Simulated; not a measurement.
**YbH2 (Fm-3m): phonon inputs changed**

Aim: a phonon run on YbH2 (Fm-3m) at the usual settings, then tests of other inputs against it.

Program: an electronic-structure code. Level of theory: DFT PBEsol, scalar-relativistic, plane waves, PAW. Results are calculated unless marked as measured.

## (1) The starting structure

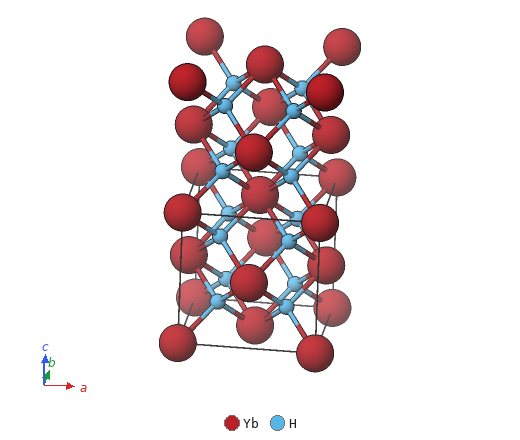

The starting structure, seen slightly off an axis (ytterbium red, hydrogen blue). 1×1×2 cells are drawn. This picture shows the conventional cell, with its axes. Some periodic images of atoms are drawn too.

## (2) Linear response at the zone centre

The cell comes from relaxations at this level that are not shown. The zone centre comes first: it holds the modes that light can see, as far as symmetry allows. No field response is asked, since the mesh shows no gap.

Contents of input.yaml:

```yaml
crystal:
  lattice:
    - [0.0, 2.5729374284, 2.5729374284]
    - [2.5729374284, 0.0, 2.5729374284]
    - [2.5729374284, 2.5729374284, 0.0]
  atoms:
    - { symbol: Yb, position: [0.0, 0.0, 0.0] }
    - { symbol: H, position: [0.25, 0.25, 0.25] }
    - { symbol: H, position: [0.75, 0.75, 0.75] }
kpoints:
  mp_grid: { grid: [16, 16, 16] }
hamiltonian:
  xc: pbesol
scf:
  occupations: { method: methfessel_paxton, width: 0.2 }
output:
  eigenvalues: true
phonons:
  method: dfpt
```

Command:

```
$ dft run input.yaml --threads 8 --pin off --max-ram 14336MiB --backend cpu --events-out ev --progress --plain --runs-dir out
```

Numbers of over 12 decimals in the logs are rounded to 6 here.

The log of the run:

```text
zone centre: on kpoints.mp_grid the ground state, and the responses unless they are solved on pairs of k-points, stand on 349 of the mesh's 4096 k-points, reduced under 8 symmetry operations, with k and −k counted as one. Each operation leaves every solved displacement unchanged or reverses it
Engine: dft, x86_64-unknown-linux-gnu
Pseudopotentials: kind: paw
Pseudopotential: Yb, paw, valence charge 24, recommended cutoff 420 eV (normal), Yb.paw
Pseudopotential: H, paw, valence charge 1, recommended cutoff 420 eV (normal), H.paw
Functional definition: PBEsol
  exchange = pbesol_x
  correlation = pbesol_c
Crystal: 3 atoms, lattice volume = 34.066 Å³
Basis set: ecut = 420 eV, 645 PW (Γ), exchange–correlation on 50×50×50 points (8 copies of the dense FFT grid, shifted against one another)
Bands: 17, of which v1, the nominal top of the filled ones, is band 13 counted from 1 (12 counted from 0)
Symmetry: 48 space group operations
k-points: 349 of 4096 (irreducible under 8 space group operations, time reversal used)
Non-local potential: Yb, projectors of the file, l = 0: 3, l = 1: 2, l = 2: 2, l = 3: 3
Non-local potential: H, projectors of the file, l = 0: 2, l = 1: 1
PAW form: soft (Blöchl's): semilocal exchange-correlation on the pseudo side does not see the compensation charge
PAW frozen core: Yb, regenerated for the run's functional, and the local potential with it (the file was generated under x = pbe(κ = 0.804, μ = 0.219515), c = pbe(β = 0.066725))
PAW one-centre angular grid: Yb, 590 points (default); XC on 64 Gauss nodes
PAW one-centre angular grid: H, 110 points (default); XC on 64 Gauss nodes
Initial density: superposition of atomic densities (chi_scale 0.1, normalization cell)
Initial wavefunctions: pseudopotential atomic-orbital guess
Functional: x = pbesol(κ = 0.804, μ = 0.123457), c = pbesol(β = 0.046)
SCF iter   1: F=—  HF=-13710.651175 eV  |F-HF|=—  |Δ(HF+E_count)|=         —  Δρ=1.48e-1  dr2=6.77e0  ethr=3.10e-3  ⟨swp⟩=5.0  Hψ=28631  notcnv=0
preconditioner: auto → Kerker (q_TF=auto, 2.608 Å⁻¹)  [metal: Δε(μ)=0.003 eV  Ē_g=10.563 eV  σ=0.200 eV  W_gap=0.01  n_scr=14 (ndim 8)  ℏωp=31.2 eV  f_vac=0.000  D(μ)=16.76/eV (n_scr^D=530)]
SCF iter   2: F=—  HF=-13709.983138 eV  |F-HF|=—  |Δ(HF+E_count)|=   6.68e-1  S|Δr|=    0.00e0  Δρ=7.29e-2  dr2=1.81e0  ethr=3.10e-3  ⟨swp⟩=2.7  Hψ=10399  notcnv=0
SCF iter   3: F=—  HF=-13709.657889 eV  |F-HF|=—  |Δ(HF+E_count)|=   3.25e-1  S|Δr|=    0.00e0  Δρ=1.57e-2  dr2=7.18e-2  ethr=3.10e-3  ⟨swp⟩=2.3  Hψ=11890  notcnv=0
SCF iter   4: F=—  HF=-13709.623350 eV  |F-HF|=—  |Δ(HF+E_count)|=   3.45e-2  S|Δr|=    0.00e0  Δρ=8.60e-3  dr2=2.34e-2  ethr=2.76e-4  ⟨swp⟩=1.7  Hψ=9800  notcnv=0
SCF iter   5: F=—  HF=-13709.623702 eV  |F-HF|=—  |Δ(HF+E_count)|=   3.52e-4  S|Δr|=    0.00e0  Δρ=4.26e-3  dr2=7.37e-3  ethr=8.99e-5  ⟨swp⟩=2.3  Hψ=9086  notcnv=0
SCF iter   6: F=—  HF=-13709.623195 eV  |F-HF|=—  |Δ(HF+E_count)|=   5.07e-4  S|Δr|=    0.00e0  Δρ=1.30e-3  dr2=9.38e-4  ethr=2.84e-5  ⟨swp⟩=2.2  Hψ=9125  notcnv=0
SCF iter   7: F=—  HF=-13709.623221 eV  |F-HF|=—  |Δ(HF+E_count)|=   2.58e-5  S|Δr|=    0.00e0  Δρ=4.17e-4  dr2=7.71e-5  ethr=3.61e-6  ⟨swp⟩=2.2  Hψ=10285  notcnv=0
SCF iter   8: F=—  HF=-13709.623242 eV  |F-HF|=—  |Δ(HF+E_count)|=   2.17e-5  S|Δr|=    0.00e0  Δρ=1.09e-4  dr2=3.13e-6  ethr=2.97e-7  ⟨swp⟩=2.7  Hψ=10431  notcnv=0
SCF iter   9: F=—  HF=-13709.623241 eV  |F-HF|=—  |Δ(HF+E_count)|=   1.33e-6  S|Δr|=    0.00e0  Δρ=2.64e-5  dr2=9.70e-8  ethr=1.20e-8  ⟨swp⟩=2.1  Hψ=10734  notcnv=0
SCF iter  10: F=—  HF=-13709.623241 eV  |F-HF|=—  |Δ(HF+E_count)|=   1.71e-7  S|Δr|=    0.00e0  Δρ=4.76e-6  dr2=3.77e-9  ethr=3.73e-10  ⟨swp⟩=2.4  Hψ=10606  notcnv=0
SCF iter  11: F=—  HF=-13709.623241 eV  |F-HF|=—  |Δ(HF+E_count)|=   3.91e-9  S|Δr|=    0.00e0  Δρ=6.94e-7  dr2=6.53e-11  ethr=1.45e-11  ⟨swp⟩=2.1  Hψ=8155  notcnv=0
SCF iter  12: F=—  HF=-13709.623241 eV  |F-HF|=—  |Δ(HF+E_count)|=  1.20e-10  S|Δr|=    0.00e0  Δρ=1.55e-7  dr2=2.43e-12  ethr=1.00e-12  ⟨swp⟩=7.9  Hψ=35969  notcnv=0
SCF iter  13: F=-13709.623241 eV  HF=-13709.623241 eV  |F-HF|=0.00e0  |Δ(HF+E_count)|=  3.64e-12  S|Δr|=    0.00e0  Δρ=4.10e-8  dr2=4.03e-13  ethr=1.00e-12  ⟨swp⟩=6.1  Hψ=29169  notcnv=0
SCF 1 converged in 13 iterations: F = -13709.623241 eV  dr2 = 4.03e-13
  greatest PAW one-centre occupation: 1.001 electrons in one spin orbital (limit 2), on the Yb atom at site 0 (counted from 0), in its partial waves of l = 3
DFPT response loops at Γ: preconditioner auto → Kerker (q_TF=auto, 2.608 Å⁻¹) (partly filled bands, converged f_vac=0.000); β = 1.00, the filter's whole step (`scf.mixing.beta` (0.50) is not read by the response loops under this deck's `scf.mixing.preconditioner`; to damp them name `kerker` or `kerker_dos`, under which they read `scf.mixing.beta`, and type it under 1.00, their step now; both keys bind the ground state too); Broyden in place of MSR1
SCF converged after 13 iterations
Stability not checked: this state was not tested for a lower state beside it, because cold or Methfessel-Paxton smearing, or corrected tetrahedra, fill the levels in a way that the test cannot read (fill_not_monotonic; see scf.lower_state_search)
Free energy (F): -13709.623241 eV
Harris-Foulkes:  -13709.623241 eV  (|F-HF|=0.00e0)
Internal energy: -13709.720593 eV  (E = F + TS)
E sigma→0 (E₀):  -13709.647579 eV
Entropy (-TS):   0.097352 eV (32.451 meV/atom)
Fermi energy:    11.320806 eV
--- Per-component energies (eV) ---
  E_band       = 31.884524
  E_kinetic    = 389.501415
  E_local      = -6028.703661  (includes V_loc(G=0)·N_el)
  E_nonlocal   = 544.951392
  E_hartree    = 2616.651554
  E_xc         = -183.503861
  E_vxc        = -230.776282  (∫ρ·V_xc dr)
  E_paw        = -7231.176983  (= ΣΔE_a)
  E_vpaw       = 123.611050  (= ΣTr[D̂ρ^β])
  E_aug_tail   = -0.002524  (compensation charges beyond the density's cutoff)
  E_ewald      = -3818.567118
  E_core_change = 1.129194  (= ΣΔE_core)
  E_smearing   = 0.097352  (= −TS)
  E_closure    = 0.000000  (closes the sum)
  Σ components = -13709.623241   (vs F -13709.623241, Δ=0.00e0)
--- Band table (eV; the first three rows and the last of 349) ---
  k-point 0: bands = [... 9 lower, 11.1930, 11.1930, 11.1930, 12.6181, 14.0483, 14.0483, 14.0483, 16.9599]
  k-point 1: bands = [... 9 lower, 11.1866, 11.1866, 11.1932, 12.2841, 14.1023, 14.1023, 14.5702, 16.8858]
  k-point 2: bands = [... 9 lower, 11.1698, 11.1698, 11.1936, 11.8307, 14.2414, 14.2414, 15.5526, 16.7230]
  k-point 348: bands = [... 9 lower, 11.0848, 11.1095, 11.1969, 11.1969, 11.4795, 14.2237, 18.8757, 18.9759]
--- Phonons (Γ-DFPT): 2 representative perturbations + reference, on 349 of 4096 k-points (Σ response iterations 6) ---
  k mesh reduced under 8 symmetry operations, with k and −k counted as one. Each operation leaves every solved displacement unchanged or reverses it
  ASR residual: 9.424e-6 → 0.000e0 eV/Å²; symmetrization residual: 3.784e-7 eV/Å²
  ASR residual per site (eV/Å²): 9.42e-6 1.93e-6 1.93e-6
  Γ frequencies (cm⁻¹): 0.00 0.00 0.00 882.58 882.58 882.58 1079.83 1079.83 1079.83
  non-analytic LO–TO correction: not included (Born effective charges unavailable; polar crystals: no LO–TO splitting at Γ)
```

The job ended after 9.4 s (8 threads of Intel Xeon Platinum 8488C (Sapphire Rapids), shared host; peak memory 0.95 GiB; 58 s of CPU time).

In the SCF lines HF is the Harris–Foulkes energy and dr2 the Hartree energy of the density residual, in eV; the loop may stop once dr2 is under the threshold and the program's other checks hold. Hψ counts applications of the Hamiltonian.

Numbers from this step:

```
volume per atom                                         : 11.36 Å³
gap on the k-mesh                                       : 0 eV
sum-rule residual before enforcement                    : 9.42e-6 eV/Å²
point group                                             : m-3m
highest optical mode at the zone centre (no LO-TO term) : 1080 cm⁻¹
lowest optical zone-centre mode                         : 882.6 cm⁻¹
```

Patterns of degenerate modes are one choice out of their space. The modes at Γ (shares of kinetic energy by element, %):

| mode | frequency (cm⁻¹) | symmetry | Yb % | H % |
| --- | --- | --- | --- | --- |
| 1 | 0.0 | acoustic | 99 | 1 |
| 2 | 0.0 | acoustic | 99 | 1 |
| 3 | 0.0 | acoustic | 99 | 1 |
| 4 | 882.6 | T1u | 1 | 99 |
| 5 | 882.6 | T1u | 1 | 99 |
| 6 | 882.6 | T1u | 1 | 99 |
| 7 | 1079.8 | T2g | 0 | 100 |
| 8 | 1079.8 | T2g | 0 | 100 |
| 9 | 1079.8 | T2g | 0 | 100 |

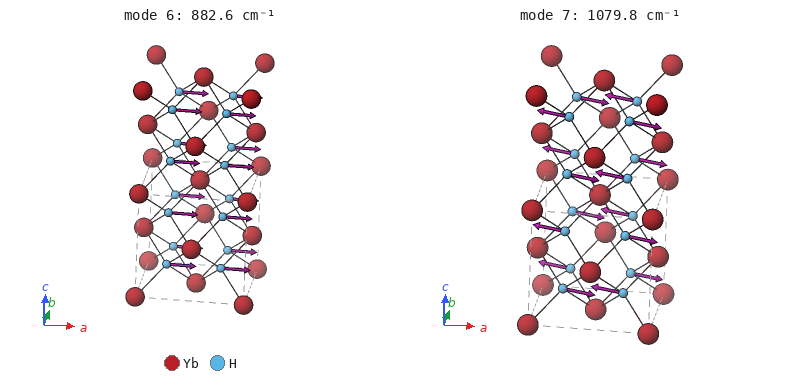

Displacement patterns of modes 6 and 7 at Γ; arrows are exaggerated. 1×1×2 conventional cells are drawn. Some periodic images of atoms are drawn too.

Before it was imposed, the acoustic sum rule was missed by 9.4e-6 eV/Å². Small misses are needed for a sound result but don't prove that mesh and cutoff are converged. The lowest optical mode is real, 883 cm⁻¹.

## (3) Phonons on a q mesh

Stability and thermal properties need the whole zone. Linear response on a 4×4×4 q mesh gives force constants as far as a supercell of that size would.

input.yaml: that of step 2 with these lines changed.

```diff
@@ -19 +19,8 @@
   method: dfpt
+  qmesh: [4, 4, 4]
+  temperatures: { t_max: 1000, t_step: 50 }
+  qpath:
+    path:
+      - [[0.0, 0.0, 0.0], [0.5, 0.0, 0.5], [0.625, 0.25, 0.625]]
+      - [[0.375, 0.375, 0.75], [0.0, 0.0, 0.0], [0.5, 0.5, 0.5], [0.5, 0.25, 0.75], [0.5, 0.0, 0.5]]
+    npoints: 10
```

The log of the run:

```text
Warning: phonons: the dynamical matrix that this run interpolates holds no multipole term above the dipole-dipole one, and a site of this crystal is no centre of inversion, so its interpolated transverse optical and acoustic branches and sound speeds can stay off near Gamma, and the density of states and the thermodynamics with them. What a run solves at a wave vector of phonons.qpoints, Gamma apart, where the deck admits one, is free of this, and under fd what a larger phonons.supercell samples
[...]
Crystal: 3 atoms, lattice volume = 34.066 Å³
Basis set: ecut = 420 eV, 645 PW (Γ), exchange–correlation on 50×50×50 points (8 copies of the dense FFT grid, shifted against one another)
Bands: 17, of which v1, the nominal top of the filled ones, is band 13 counted from 1 (12 counted from 0)
Symmetry: 48 space group operations
k-points: 145 of 4096
[...]
SCF iter   1: F=—  HF=-13710.650994 eV  |F-HF|=—  |Δ(HF+E_count)|=         —  Δρ=1.48e-1  dr2=6.78e0  ethr=3.10e-3  ⟨swp⟩=5.0  Hψ=11978  notcnv=0
[...]
SCF iter  12: F=-13709.623241 eV  HF=-13709.623241 eV  |F-HF|=5.46e-12  |Δ(HF+E_count)|=  1.09e-10  S|Δr|=    0.00e0  Δρ=1.08e-7  dr2=1.22e-12  ethr=1.00e-12  ⟨swp⟩=7.7  Hψ=14402  notcnv=0
SCF 1 converged in 12 iterations: F = -13709.623241 eV  dr2 = 1.22e-12
[...]
iter 1 solved again at ethr=5.86e-10 eV; its pass at ethr=3.10e-3 eV (dr2=1.52e-7 eV) is discarded
[...]
SCF iter   2: F=-13709.623241 eV  HF=-13709.623241 eV  |F-HF|=0.00e0  |Δ(HF+E_count)|=   1.50e-6  S|Δr|=    0.00e0  Δρ=5.61e-8  dr2=4.43e-13  ethr=1.00e-12  ⟨swp⟩=5.4  Hψ=13946  notcnv=0
SCF 2 converged in 2 iterations: F = -13709.623241 eV  dr2 = 4.43e-13
phonons: the bands overlap, so this run is a metal and interpolates without the dipole-dipole term. If the crystal is really an insulator or semiconductor, its LO-TO splitting is missing
NSCF: frozen V_eff on 145 k-points
[...]
DFPT response loops at q = (0, 0, 0) (fractional): preconditioner auto → Kerker (q_TF=auto, 2.608 Å⁻¹) (partly filled bands, converged f_vac=0.000); β = 1.00, the filter's whole step (`scf.mixing.beta` (0.50) is not read by the response loops under this deck's `scf.mixing.preconditioner`; to damp them name `kerker` or `kerker_dos`, under which they read `scf.mixing.beta`, and type it under 1.00, their step now; both keys bind the ground state too); Broyden in place of MSR1
[...]
SCF converged after 12 iterations
[...]
Free energy (F): -13709.623241 eV
[...]
Internal energy: -13709.720593 eV  (E = F + TS)
E sigma→0 (E₀):  -13709.647579 eV
Entropy (-TS):   0.097352 eV (32.451 meV/atom)
Fermi energy:    11.320807 eV
[...]
--- Band table (eV; the first three rows and the last of 145) ---
  k-point 0: bands = [... 9 lower, 11.1930, 11.1930, 11.1930, 12.6181, 14.0483, 14.0483, 14.0483, 16.9599]
  k-point 1: bands = [... 9 lower, 11.1866, 11.1866, 11.1932, 12.2841, 14.1023, 14.1023, 14.5702, 16.8858]
  k-point 2: bands = [... 9 lower, 11.1698, 11.1698, 11.1936, 11.8308, 14.2414, 14.2414, 15.5526, 16.7230]
  k-point 144: bands = [... 9 lower, 11.0848, 11.1095, 11.1969, 11.1969, 11.4795, 14.2237, 18.8757, 18.9759]
--- Phonons (Γ-DFPT): 2 representative perturbations + reference (Σ response iterations 6) ---
  ASR residual: 1.137e-5 → 0.000e0 eV/Å²; symmetrization residual: 4.120e-8 eV/Å²
  ASR residual per site (eV/Å²): 1.14e-5 3.97e-6 3.97e-6
  Γ frequencies (cm⁻¹): 0.00 0.00 0.00 882.58 882.58 882.58 1079.83 1079.83 1079.83
--- Phonons (arbitrary-q DFPT): 8 irreducible q on the 4×4×4 mesh ---
  q = [0.0000, 0.0000, 0.0000] (star 1, of the zone-centre solve; hermiticity 1.44e-8, symmetrization 1.98e-11): -0.00 -0.00 0.00 882.58 882.58 882.58 1079.83 1079.83 1079.83
  q = [0.0000, 0.0000, 0.2500] (star 8, 2 solved perturbations on 2176 of 4096 k-point pairs; hermiticity 1.22e-8, symmetrization 6.26e-12): 53.00 53.00 89.63 898.80 898.80 922.79 1030.80 1052.65 1052.65
[...]
q = [0.0000, 0.2500, 0.2500] (star 6, 4 solved perturbations in 3616 linear systems a pass and spin channel, the states on 1160 of 4096 k-point pairs; hermiticity 1.87e-8, symmetrization 4.59e-13): 70.31 70.31 95.66 888.78 888.78 974.22 987.06 1051.06 1051.06
[...]
sum rule: each row above includes the acoustic sum rule's correction from the zone centre's row sums; it moved no ω² by more than (1.04 cm⁻¹)²
  mesh force constants: q→R imaginary residual 1.93e-18; ASR residual 1.137e-5 → 0.000e0 eV/Å²; symmetrization residual 9.770e-15 eV/Å²
  interpolated dispersion: 62 rows × 9 modes
  density of states and harmonic sums: on the 24×24×24 q-mesh, interpolated from the force constants of a 4×4×4 supercell (no non-analytic term)
  largest difference from the sums on the solved wave vectors: F 1.34e-2 eV, S 1.74e-5 and C_V 4.02e-6 eV/K
  zero-point energy: 0.376600 eV/cell   skipped modes (ω ≤ 0): 3   left out of the sums: 2.41e-5 of the cell's modes: C_V's classical limit lies that fraction below 3 k_B per atom; for a crystal, a wire or a layer, F and S can be off by more, and a phonons.interpolated_qmesh denser along its periods is the remedy for the sampling
```

Elapsed: 4 min, on 8 threads; peak memory 5.7 GiB.

This step gave:

```
sum-rule residual before enforcement                       : 1.14e-5 eV/Å²
lowest frequency on the path                               : 0 cm⁻¹
highest frequency on the path or at a solved wavevector    : 1082 cm⁻¹
mean frequency                                             : 675 cm⁻¹
Debye temperature (second moment)                          : 1472 K
logarithmic mean frequency                                 : 436.4 cm⁻¹
lowest mode on the q mesh (acoustic modes at Γ apart)      : 53 cm⁻¹
zero-point energy per atom                                 : 125.5 meV
heat capacity at 300 K                                     : 11.76 J/(mol atoms K)
vibrational entropy at 300 K                               : 16.37 J/(mol atoms K)
edges of the widest gap between branches, on path and mesh : 138.5, 756.9 cm⁻¹
```

Frequencies (cm⁻¹) solved at each irreducible wavevector; negative means imaginary. Frequencies by wavevector, by row:

| q in reciprocal lattice units | star | mode 1 | mode 2 | mode 3 | mode 4 | mode 5 | mode 6 | mode 7 | mode 8 | mode 9 |
| --- | --- | --- | --- | --- | --- | --- | --- | --- | --- | --- |
| 0 0 0 | 1 | 0 | 0 | 0 | 882.6 | 882.6 | 882.6 | 1080 | 1080 | 1080 |
| 0 0 0.25 | 8 | 53 | 53 | 89.6 | 898.8 | 898.8 | 922.8 | 1031 | 1053 | 1053 |
| 0 0 -0.5 | 4 | 72.4 | 72.4 | 124.6 | 934.6 | 934.6 | 972.8 | 979 | 1015 | 1015 |
| 0 0.25 0.25 | 6 | 70.3 | 70.3 | 95.7 | 888.8 | 888.8 | 974.2 | 987.1 | 1051 | 1051 |
| 0 0.25 -0.5 | 24 | 86.2 | 96.9 | 123.2 | 865 | 914.3 | 920.8 | 1014 | 1018 | 1043 |
| 0 0.25 -0.25 | 12 | 73.3 | 97.5 | 108.2 | 865.6 | 957.1 | 959.7 | 992.8 | 998.5 | 1046 |
| 0 -0.5 -0.5 | 3 | 98.7 | 98.7 | 138.5 | 756.9 | 908.5 | 908.5 | 1009 | 1009 | 1082 |
| 0.25 -0.5 -0.25 | 6 | 88.5 | 120.8 | 120.8 | 851.2 | 853.3 | 970.8 | 970.8 | 1037 | 1041 |

Symmetry leaves 8 wavevectors to solve. The lowest mode among them, the acoustic zeros apart, lies at q = (0, 0, 0.25) and is real, 53.0 cm⁻¹.

(Continued in part 2 of 2.)

[Logs are printed without paths, hosts, clocks, repeated set-up lines and the standing remarks that a program may print on its own settings, such as how far it seeks lower states.]

[Hosts, paths, dates, database ids (printed as entryN), source tags and the programs' standing remarks are cut or masked in the printed files.]
